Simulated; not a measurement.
# The band structure of CuCl

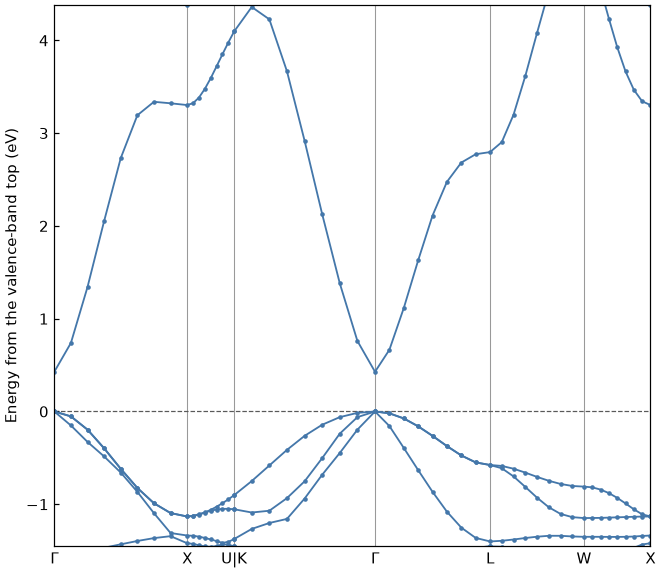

Nantokite (CuCl), cubic, space group F4̄3m (No. 216), a = 5.406 Å. The bands below were taken from a PBEsol calculation by the program (a plane-wave cutoff of 420 eV and 6 × 6 × 6 k-points). Dots are the computed points. Zero is the top of the valence band.

Both band edges lie at Γ on this path. The smallest gap on the path, 0.43 eV, is a vertical one to within 0.01 eV. PBEsol as a rule gives too small a gap, so the measured one is probably larger.

Wall times of the underlying runs (PBEsol, CuCl, 2 atoms, k-mesh 6×6×6, cutoff 420 eV), all on 4 threads of Arm Neoverse V2, shared host:

| run | dense mesh | wall time |
| --- | --- | --- |
| SCF | – | 0.54 s |
| SCF, dense-mesh levels and bands, from a saved state | 18×18×18 | 2.8 s |
